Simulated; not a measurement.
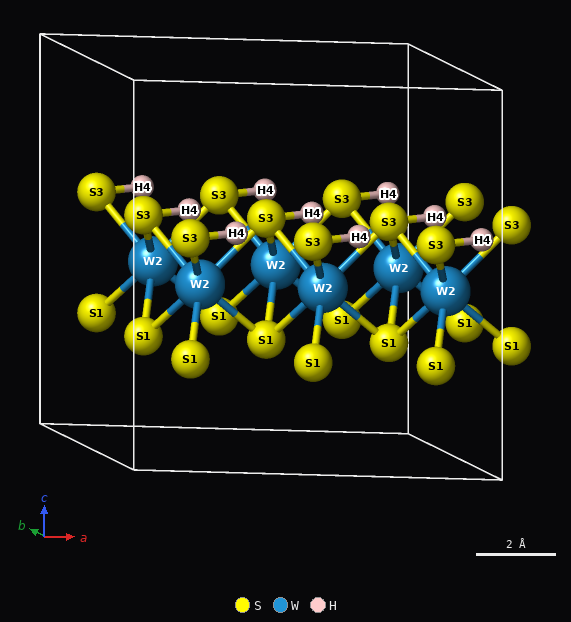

*The input geometry (ball-and-stick view of the 3 × 2 repeat of the cell, with the vacuum cut short, seen slightly off an axis; bonded neighbours outside the cell are drawn too; atoms are numbered from 1 in the order of the input). An atom can appear more than once, as a periodic image.*

## Run report: WHS2, geometry relaxation (part 1 of 2)

- system: WHS2 (slab, 4 atoms in the cell)
- method: DFT PBE+D3(BJ), scalar-relativistic, plane waves, PAW, PAW set soft_1, spin-polarised

The structure derives from an entry of the Crystallography Open Database. The input holds or restrains some coordinates. Forces given for the steps count only the free coordinates. Figures and captions count atoms from 1; the log counts them from 0 in places.

## What the program printed
```
Engine: dft, x86_64-unknown-linux-gnu
Pseudopotentials: kind: paw
Pseudopotential: S, paw, valence charge 6, recommended cutoff 420 eV (normal), [file]
Pseudopotential: W, paw, valence charge 14, recommended cutoff 420 eV (normal), [file]
Pseudopotential: H, paw, valence charge 1, recommended cutoff 420 eV (normal), [file]
Functional definition: PBE
  parameter kappa = 0.804
  parameter beta = 0.06672455060314922
  exchange = pbe_x(kappa = kappa, mu = beta*pi^2/3)
  correlation = pbe_c(beta = beta)
Crystal: 4 atoms, lattice volume = 161.253 Å³
Basis set: ecut = 420 eV, 3135 PW (Γ), exchange–correlation on 48×48×250 points (8 copies of the dense FFT grid, shifted against one another)
Bands: 18, of which v1, the nominal top of the filled ones, is band 14 counted from 1 (13 counted from 0)
Symmetry: 1 space group operations
k-points: 41 of 81 (time reversal used)
Non-local potential: S, projectors of the file, l = 0: 2, l = 1: 2, l = 2: 1
Non-local potential: W, projectors of the file, l = 0: 3, l = 1: 2, l = 2: 2, l = 3: 1
Non-local potential: H, projectors of the file, l = 0: 2, l = 1: 1
PAW form: soft (Blöchl's): semilocal exchange-correlation on the pseudo side does not see the compensation charge
PAW one-centre angular grid: S, 110 points (default); XC on 64 Gauss nodes
PAW one-centre angular grid: W, 590 points (default); XC on 64 Gauss nodes
PAW one-centre angular grid: H, 110 points (default); XC on 64 Gauss nodes
Initial density: superposition of atomic densities (neutral atoms: chi_scale 0, normalization atom)
Starting moments: Σ|m| = 1 μB on 1 of 4 sites
Initial wavefunctions: pseudopotential atomic-orbital guess
Functional: x = pbe(κ = 0.804, μ = 0.2195149727645171), c = pbe(β = 0.06672455060314922)
SCF iter   1: F=—  HF=-12206.412042 eV  |F-HF|=—  |Δ(HF+E_count)|=         —  Δρ=2.04e-2 (↑1.51e-2 ↓2.04e-2)  dr2=1.44e0  dr2_m=2.04e-1  M=0.256 μB ∫|m|=0.334 μB  β_m=0.30  ethr=3.10e-3  p=0.000 e·Å  D=1.17e-6 V/Å  ΔV_dip=-0.00 eV  dr2_dipole=2.81e-2  V_vac-E_F(+/−)=5.08/5.08 eV  ⟨swp⟩=11.6  Hψ=12663  notcnv=0
efield: sawtooth ramp at fractional position 0.7790 (placed from the atoms, in the widest stretch of the axis that holds none; the zero of the levels goes with the place), width 0.0400; the density the first Hamiltonian is built on has a dipole p = 0.000 e·Å; the dipole correction subtracts the counter field D = 1.17e-6 V/Å, which shifts the + side's vacuum level by -0.00 eV against the − side's; the planar-averaged density in the ramp window peaks in size at 1.8e-6 e/Å³
preconditioner: auto → LDOS  [metal: Δε(μ)=0.028 eV  Ē_g=9.579 eV  σ=0.050 eV  W_gap=0.30  n_scr=12 (ndim 8)  ℏωp=12.7 eV  f_vac=0.629  D(μ)=1.61/eV (n_scr^D=6)]
spin=Collinear: LDOS preconditioning applied to the charge; magnetization (m = ρ↑ − ρ↓) channel mixes plain (no charge-response kernel on spin).
SCF iter   2: F=—  HF=-12206.401984 eV  |F-HF|=—  |Δ(HF+E_count)|=   1.01e-2  Δρ=1.58e-2 (↑1.01e-2 ↓1.58e-2)  dr2=5.07e-1  dr2_m=1.33e-1  M=0.223 μB ∫|m|=0.279 μB  β_m=0.30  ethr=3.10e-3  p=0.000 e·Å  D=5.22e-4 V/Å  ΔV_dip=-0.01 eV  dr2_dipole=8.67e-3  V_vac-E_F(+/−)=4.50/4.51 eV  ⟨swp⟩=2.7  Hψ=3052  notcnv=0  defer=30  κ⁻¹=1.0e0(r=1)
SCF iter   3: F=—  HF=-12206.423099 eV  |F-HF|=—  |Δ(HF+E_count)|=   2.11e-2  Δρ=1.08e-2 (↑6.42e-3 ↓1.08e-2)  dr2=9.23e-2  dr2_m=8.71e-2  M=0.152 μB ∫|m|=0.208 μB  β_m=0.30  ethr=1.88e-3  p=0.010 e·Å  D=1.15e-2 V/Å  ΔV_dip=-0.21 eV  dr2_dipole=4.09e-5  V_vac-E_F(+/−)=3.83/4.04 eV  ⟨swp⟩=2.7  Hψ=2493  notcnv=0  defer=30  κ⁻¹=1.9e-2(r=2)
SCF iter   4: F=—  HF=-12206.489368 eV  |F-HF|=—  |Δ(HF+E_count)|=   6.63e-2  Δρ=7.51e-3 (↑5.10e-3 ↓7.51e-3)  dr2=2.10e-2  dr2_m=5.64e-2  M=0.107 μB ∫|m|=0.160 μB  β_m=0.30  ethr=3.42e-4  p=0.025 e·Å  D=2.79e-2 V/Å  ΔV_dip=-0.52 eV  dr2_dipole=2.02e-3  V_vac-E_F(+/−)=3.61/4.13 eV  ⟨swp⟩=2.7  Hψ=2684  notcnv=0  defer=30  κ⁻¹=1.7e-3(r=3)
SCF iter   5: F=—  HF=-12206.531505 eV  |F-HF|=—  |Δ(HF+E_count)|=   4.21e-2  Δρ=6.13e-3 (↑3.94e-3 ↓6.13e-3)  dr2=1.67e-2  dr2_m=3.58e-2  M=0.070 μB ∫|m|=0.121 μB  β_m=0.30  ethr=7.76e-5  p=0.025 e·Å  D=2.80e-2 V/Å  ΔV_dip=-0.52 eV  dr2_dipole=1.77e-3  V_vac-E_F(+/−)=3.59/4.11 eV  ⟨swp⟩=2.1  Hψ=2411  notcnv=0  defer=28  κ⁻¹=4.6e-4(r=4)
SCF iter   6: F=—  HF=-12206.556476 eV  |F-HF|=—  |Δ(HF+E_count)|=   2.50e-2  Δρ=4.37e-3 (↑3.42e-3 ↓4.37e-3)  dr2=3.01e-3  dr2_m=2.21e-2  M=0.064 μB ∫|m|=0.102 μB  β_m=0.30  ethr=6.19e-5  p=0.023 e·Å  D=2.61e-2 V/Å  ΔV_dip=-0.49 eV  dr2_dipole=8.21e-5  V_vac-E_F(+/−)=3.59/4.08 eV  ⟨swp⟩=2.0  Hψ=2373  notcnv=0  defer=28  κ⁻¹=8.4e-5(r=5)
SCF iter   7: F=—  HF=-12206.570640 eV  |F-HF|=—  |Δ(HF+E_count)|=   1.42e-2  Δρ=3.29e-3 (↑2.76e-3 ↓3.29e-3)  dr2=8.55e-4  dr2_m=1.34e-2  M=0.062 μB ∫|m|=0.089 μB  β_m=0.30  ethr=1.12e-5  p=0.023 e·Å  D=2.59e-2 V/Å  ΔV_dip=-0.48 eV  dr2_dipole=5.25e-5  V_vac-E_F(+/−)=3.59/4.07 eV  ⟨swp⟩=2.2  Hψ=2394  notcnv=0  defer=27  κ⁻¹=5.2e-5(r=6)
SCF iter   8: F=—  HF=-12206.579459 eV  |F-HF|=—  |Δ(HF+E_count)|=   8.82e-3  Δρ=2.45e-3 (↑2.29e-3 ↓2.45e-3)  dr2=9.40e-5  dr2_m=8.27e-3  M=0.056 μB ∫|m|=0.078 μB  β_m=0.46  ethr=3.17e-6  p=0.022 e·Å  D=2.52e-2 V/Å  ΔV_dip=-0.47 eV  dr2_dipole=2.66e-8  V_vac-E_F(+/−)=3.61/4.08 eV  ⟨swp⟩=2.9  Hψ=2435  notcnv=0  defer=27
Mixer restart at iter 8: flushing history
spin-set hold released at iteration 8 (site moments contracting): the magnetisation degrees of freedom join the quasi-Newton model from the next iteration; the mixer history was flushed
SCF iter   9: F=—  HF=-12206.587048 eV  |F-HF|=—  |Δ(HF+E_count)|=   7.59e-3  Δρ=1.68e-3 (↑1.53e-3 ↓1.68e-3)  dr2=5.91e-5  dr2_m=3.77e-3  M=0.043 μB ∫|m|=0.060 μB  β_m=0.61  ethr=3.48e-7  p=0.022 e·Å  D=2.52e-2 V/Å  ΔV_dip=-0.47 eV  dr2_dipole=1.91e-7  V_vac-E_F(+/−)=3.61/4.08 eV  ⟨swp⟩=3.3  Hψ=3159  notcnv=0  defer=27
density mixer auto → msr1: a metal under ldos (density of states about μ 1.02 of a free-electron gas's, 12 screened modes)
SCF iter  10: F=—  HF=-12206.593809 eV  |F-HF|=—  |Δ(HF+E_count)|=   6.76e-3  Δρ=2.08e-4 (↑2.06e-4 ↓2.08e-4)  dr2=1.35e-5  dr2_m=6.01e-5  M=0.008 μB ∫|m|=0.013 μB  β_m=0.81  ethr=5.79e-8  p=0.022 e·Å  D=2.52e-2 V/Å  ΔV_dip=-0.47 eV  dr2_dipole=3.50e-8  V_vac-E_F(+/−)=3.60/4.08 eV  ⟨swp⟩=10.8  Hψ=11669  notcnv=0
SCF iter  11: F=—  HF=-12206.593951 eV  |F-HF|=—  |Δ(HF+E_count)|=   1.42e-4  Δρ=8.53e-5 (↑8.53e-5 ↓7.95e-5)  dr2=7.25e-6  dr2_m=9.53e-6  M=0.004 μB ∫|m|=0.006 μB  β_m=0.90  ethr=4.98e-8  p=0.022 e·Å  D=2.49e-2 V/Å  ΔV_dip=-0.47 eV  dr2_dipole=6.71e-7  V_vac-E_F(+/−)=3.60/4.07 eV  ⟨swp⟩=9.5  Hψ=7986  notcnv=0
SCF iter  12: F=—  HF=-12206.593971 eV  |F-HF|=—  |Δ(HF+E_count)|=   2.01e-5  Δρ=3.00e-5 (↑2.03e-5 ↓3.00e-5)  dr2=9.84e-6  dr2_m=4.22e-7  M=0.001 μB ∫|m|=0.001 μB  β_m=0.81  ethr=2.69e-8  p=0.023 e·Å  D=2.53e-2 V/Å  ΔV_dip=-0.47 eV  dr2_dipole=1.58e-6  V_vac-E_F(+/−)=3.61/4.08 eV  ⟨swp⟩=8.2  Hψ=7606  notcnv=0
SCF iter  13: F=—  HF=-12206.593971 eV  |F-HF|=—  |Δ(HF+E_count)|=   7.46e-7  Δρ=1.12e-5 (↑1.12e-5 ↓7.81e-6)  dr2=1.82e-7  dr2_m=1.18e-7  M=0.000 μB ∫|m|=0.001 μB  β_m=0.90  ethr=2.69e-8  p=0.022 e·Å  D=2.51e-2 V/Å  ΔV_dip=-0.47 eV  dr2_dipole=1.76e-8  V_vac-E_F(+/−)=3.61/4.07 eV  ⟨swp⟩=7.2  Hψ=6243  notcnv=0
SCF iter  14: F=—  HF=-12206.593971 eV  |F-HF|=—  |Δ(HF+E_count)|=   2.73e-7  Δρ=4.09e-6 (↑3.68e-6 ↓4.09e-6)  dr2=8.89e-8  dr2_m=1.50e-8  M=0.000 μB ∫|m|=0.000 μB  β_m=0.83  ethr=6.72e-10  p=0.022 e·Å  D=2.51e-2 V/Å  ΔV_dip=-0.47 eV  dr2_dipole=7.20e-9  V_vac-E_F(+/−)=3.61/4.07 eV  ⟨swp⟩=3.9  Hψ=4175  notcnv=0
SCF iter  15: F=-12206.593971 eV  HF=-12206.593971 eV  |F-HF|=6.70e-9  |Δ(HF+E_count)|=   1.50e-8  Δρ=1.19e-6 (↑1.19e-6 ↓1.14e-6)  dr2=1.80e-9  dr2_m=1.69e-9  M=0.000 μB ∫|m|=0.000 μB  ethr=3.29e-10  p=0.022 e·Å  D=2.51e-2 V/Å  ΔV_dip=-0.47 eV  dr2_dipole=5.11e-11  V_vac-E_F(+/−)=3.61/4.07 eV  ⟨swp⟩=3.3  Hψ=3422  notcnv=0
WARN: the starting moments were not kept: the SCF closed with an absolute magnetisation of 7.7e-5 μB, where they sum to 1 μB in size (1 site). That is at most 0.1 of that sum. Measured as dr2_m measures the in/out step, that magnetisation stands 7.3e-10 eV from none, at or under the dr2_threshold of 1.6e-5 eV: it is no larger than a step whose dr2_m would equal this threshold. The system may hold no moment; this SCF shows only that its start led to no more than that. To try another start: raise the starting moments (crystal.atoms[].spin, magnetization.per_species, magnetization.initial_magnetization, or on a non-collinear deck that types none of these the spinor_matrix: blocks that start its atoms; where the total moment is fixed, keep their sum and leave initial_magnetization as it is; typed ones take the place of any that the run laid by itself, positive ones on a crystal's lanthanoids without a Hubbard term where scf.initial_density.shell_occupations: [] is typed) or, if the notice of its spin-set hold's release reads "site moments contracting" or "site moments show no strong build", lengthen the hold (scf.mixing.spin_hold: { on: { confirm: 4 } }). Each may lead to a state that holds a moment. A second SCF, from the converged charge density, with the starting moments and any scf.initial_density.shell_occupations laid on it anew, would have followed, and was not run: the deck does not ask for one (magnetization.retry_lost_moments is false, the default). To let it run, set magnetization.retry_lost_moments: true and run the deck again, where that key's refused combinations let it; where memory then withholds it, that run's warning says so.
SCF 1 converged in 15 iterations: F = -12206.593971 eV  dr2 = 1.80e-9
  greatest PAW one-centre occupation: 0.999 electrons in one spin orbital (limit 2), on the W atom at site 1 (counted from 0), in its partial waves of l = 0
relax step   1: F+E_penalty+E_count = -12206.59397092 eV  Δ(F+E_penalty+E_count) = +0.000e0 eV  max|allowed force component| = 8.383e-1 eV/Å  Δτ_max = 0.0000 Å  (15 SCF iters, dr2 threshold 1.56e-5 eV, accepted)
Initial density: handed on by an earlier stage of this run
Starting moments: Σ|m| = 1 μB on 1 of 4 sites; this step starts from the density that it was given
Initial wavefunctions: those handed on with the density
iter 1 solved again at ethr=1.41e-4 eV; its pass at ethr=3.10e-3 eV (dr2=3.80e-2 eV) is discarded
SCF iter   1: F=—  HF=-12206.617526 eV  |F-HF|=—  |Δ(HF+E_count)|=         —  Δρ=8.97e-3 (↑3.93e-3 ↓8.97e-3)  dr2=3.75e-2  dr2_m=5.35e-2  M=0.046 μB ∫|m|=0.103 μB  β_m=0.30  ethr=1.41e-4  p=0.022 e·Å  D=2.51e-2 V/Å  ΔV_dip=-0.47 eV  dr2_dipole=3.81e-4  V_vac-E_F(+/−)=3.79/4.26 eV  ⟨swp⟩=2.1  Hψ=8070  notcnv=0  defer=26
efield: sawtooth ramp at fractional position 0.7790 (handed on by an earlier solve), width 0.0400; the density the first Hamiltonian is built on has a dipole p = 0.022 e·Å; the dipole correction subtracts the counter field D = 2.51e-2 V/Å, which shifts the + side's vacuum level by -0.47 eV against the − side's; the planar-averaged density in the ramp window peaks in size at 1.6e-6 e/Å³
preconditioner: auto → LDOS  [metal: Δε(μ)=0.023 eV  Ē_g=9.278 eV  σ=0.050 eV  W_gap=0.25  n_scr=12 (ndim 8)  ℏωp=12.7 eV  f_vac=0.636  D(μ)=1.37/eV (n_scr^D=6)]
spin=Collinear: LDOS preconditioning applied to the charge; magnetization (m = ρ↑ − ρ↓) channel mixes plain (no charge-response kernel on spin).
SCF iter   2: F=—  HF=-12206.682472 eV  |F-HF|=—  |Δ(HF+E_count)|=   6.49e-2  Δρ=6.56e-3 (↑3.01e-3 ↓6.56e-3)  dr2=1.72e-2  dr2_m=3.04e-2  M=0.029 μB ∫|m|=0.079 μB  β_m=0.65  ethr=1.39e-4  p=0.022 e·Å  D=2.46e-2 V/Å  ΔV_dip=-0.46 eV  dr2_dipole=3.05e-4  V_vac-E_F(+/−)=3.79/4.25 eV  ⟨swp⟩=2.0  Hψ=2500  notcnv=0  defer=26
density mixer auto → msr1: a metal under ldos (density of states about μ 0.86 of a free-electron gas's, 12 screened modes)
SCF iter   3: F=—  HF=-12206.765498 eV  |F-HF|=—  |Δ(HF+E_count)|=   8.30e-2  Δρ=9.39e-4 (↑5.46e-4 ↓9.39e-4)  dr2=1.14e-3  dr2_m=6.57e-4  M=0.007 μB ∫|m|=0.020 μB  β_m=0.70  ethr=6.39e-5  p=0.024 e·Å  D=2.74e-2 V/Å  ΔV_dip=-0.51 eV  dr2_dipole=7.14e-5  V_vac-E_F(+/−)=3.73/4.24 eV  ⟨swp⟩=3.0  Hψ=2938  notcnv=0  defer=26
SCF iter   4: F=—  HF=-12206.767063 eV  |F-HF|=—  |Δ(HF+E_count)|=   1.56e-3  Δρ=2.51e-4 (↑2.10e-4 ↓2.51e-4)  dr2=3.66e-4  dr2_m=2.73e-5  M=0.002 μB ∫|m|=0.007 μB  β_m=0.69  ethr=4.23e-6  p=0.023 e·Å  D=2.63e-2 V/Å  ΔV_dip=-0.49 eV  dr2_dipole=2.29e-5  V_vac-E_F(+/−)=3.74/4.23 eV  ⟨swp⟩=3.4  Hψ=3170  notcnv=0  defer=27
SCF iter   5: F=—  HF=-12206.767113 eV  |F-HF|=—  |Δ(HF+E_count)|=   5.02e-5  Δρ=9.93e-5 (↑8.40e-5 ↓9.93e-5)  dr2=4.58e-5  dr2_m=4.10e-6  M=0.001 μB ∫|m|=0.003 μB  β_m=0.70  ethr=1.36e-6  p=0.024 e·Å  D=2.64e-2 V/Å  ΔV_dip=-0.49 eV  dr2_dipole=2.76e-9  V_vac-E_F(+/−)=3.74/4.23 eV  ⟨swp⟩=2.0  Hψ=2182  notcnv=0  defer=27
iter 6 did not close the SCF: its close was put off for a magnetic moment that had not settled (scf_convergence_deferred on its scf_iter line)
SCF iter   6: F=-12206.767113 eV  HF=-12206.767123 eV  |F-HF|=1.00e-5  |Δ(HF+E_count)|=   9.78e-6  Δρ=4.43e-5 (↑3.30e-5 ↓4.43e-5)  dr2=1.32e-5  dr2_m=8.44e-7  M=0.000 μB ∫|m|=0.001 μB  β_m=0.73  ethr=1.63e-7  p=0.024 e·Å  D=2.66e-2 V/Å  ΔV_dip=-0.50 eV  dr2_dipole=2.88e-6  V_vac-E_F(+/−)=3.74/4.23 eV  ⟨swp⟩=11.0  Hψ=7950  notcnv=0
iter 7 did not close the SCF: its close was put off for a magnetic moment that had not settled (scf_convergence_deferred on its scf_iter line)
SCF iter   7: F=-12206.767125 eV  HF=-12206.767124 eV  |F-HF|=2.61e-7  |Δ(HF+E_count)|=   1.37e-6  Δρ=1.77e-5 (↑1.77e-5 ↓1.18e-5)  dr2=7.00e-7  dr2_m=2.24e-7  M=0.000 μB ∫|m|=0.000 μB  β_m=0.80  ethr=4.89e-8  p=0.023 e·Å  D=2.63e-2 V/Å  ΔV_dip=-0.49 eV  dr2_dipole=2.29e-8  V_vac-E_F(+/−)=3.74/4.23 eV  ⟨swp⟩=4.9  Hψ=6122  notcnv=0
iter 8 did not close the SCF: its close was put off for a magnetic moment that had not settled (scf_convergence_deferred on its scf_iter line)
SCF iter   8: F=-12206.767125 eV  HF=-12206.767125 eV  |F-HF|=5.44e-8  |Δ(HF+E_count)|=   7.79e-7  Δρ=4.34e-6 (↑4.34e-6 ↓3.56e-6)  dr2=1.15e-7  dr2_m=1.20e-8  M=-0.000 μB ∫|m|=0.000 μB  β_m=0.72  ethr=2.59e-9  p=0.024 e·Å  D=2.64e-2 V/Å  ΔV_dip=-0.49 eV  dr2_dipole=4.99e-9  V_vac-E_F(+/−)=3.74/4.23 eV  ⟨swp⟩=2.7  Hψ=4784  notcnv=0
SCF iter   9: F=-12206.767125 eV  HF=-12206.767125 eV  |F-HF|=7.28e-9  |Δ(HF+E_count)|=   1.32e-8  Δρ=1.18e-6 (↑1.15e-6 ↓1.18e-6)  dr2=3.86e-9  dr2_m=1.50e-9  M=-0.000 μB ∫|m|=0.000 μB  ethr=4.27e-10  p=0.024 e·Å  D=2.64e-2 V/Å  ΔV_dip=-0.49 eV  dr2_dipole=2.01e-10  V_vac-E_F(+/−)=3.74/4.23 eV  ⟨swp⟩=1.0  Hψ=4278  notcnv=0
the starting moments were not kept: the SCF closed with an absolute magnetisation of 4.1e-5 μB, where they sum to 1 μB in size (1 site). That is at most 0.1 of that sum. Measured as dr2_m measures the in/out step, that magnetisation stands 1.7e-10 eV from none, at or under the dr2_threshold of 4.4e-5 eV: it is no larger than a step whose dr2_m would equal this threshold.
SCF 2 converged in 9 iterations: F = -12206.767125 eV  dr2 = 3.86e-9
relax step   2: F+E_penalty+E_count = -12206.76712528 eV  Δ(F+E_penalty+E_count) = -1.732e-1 eV  max|allowed force component| = 9.078e-1 eV/Å  Δτ_max = 0.1950 Å  (9 SCF iters, dr2 threshold 4.39e-5 eV, accepted)
[... from here on the SCF iterations and repeated set-up lines of each step are left out, up to the last step ...]
SCF 3 converged in 10 iterations: F = -12206.941733 eV  dr2 = 2.93e-8
relax step   3: F+E_penalty+E_count = -12206.94173256 eV  Δ(F+E_penalty+E_count) = -1.746e-1 eV  max|allowed force component| = 9.052e-1 eV/Å  Δτ_max = 0.1950 Å  (10 SCF iters, dr2 threshold 5.15e-5 eV, accepted)
SCF 4 converged in 12 iterations: F = -12207.125488 eV  dr2 = 3.26e-8
relax step   4: F+E_penalty+E_count = -12207.12548766 eV  Δ(F+E_penalty+E_count) = -1.838e-1 eV  max|allowed force component| = 1.068e0 eV/Å  Δτ_max = 0.1950 Å  (12 SCF iters, dr2 threshold 1.00e-4 eV, accepted)
SCF 5 converged in 11 iterations: F = -12207.310947 eV  dr2 = 2.31e-8
relax step   5: F+E_penalty+E_count = -12207.31094725 eV  Δ(F+E_penalty+E_count) = -1.855e-1 eV  max|allowed force component| = 7.204e-1 eV/Å  Δτ_max = 0.1950 Å  (11 SCF iters, dr2 threshold 1.00e-4 eV, accepted)
SCF 6 converged in 9 iterations: F = -12207.394597 eV  dr2 = 6.03e-8
relax step   6: F+E_penalty+E_count = -12207.39459656 eV  Δ(F+E_penalty+E_count) = -8.365e-2 eV  max|allowed force component| = 9.884e-2 eV/Å  Δτ_max = 0.2000 Å  (9 SCF iters, dr2 threshold 1.00e-4 eV, accepted)
```

Cost: a run of the PBE+D3(BJ) relaxation behind this (4 atoms in its input) took 4.9 min of wall time on one thread of Intel Xeon Platinum 8259CL (Skylake/Cascade Lake), with a peak memory of 0.58 GiB. The command was `dft run input.yaml --threads 1 --pin off --max-ram 3072MiB --backend cpu --events-out ev --progress --plain --runs-dir out`. The host was shared, so the time is rough. The program was a development build.
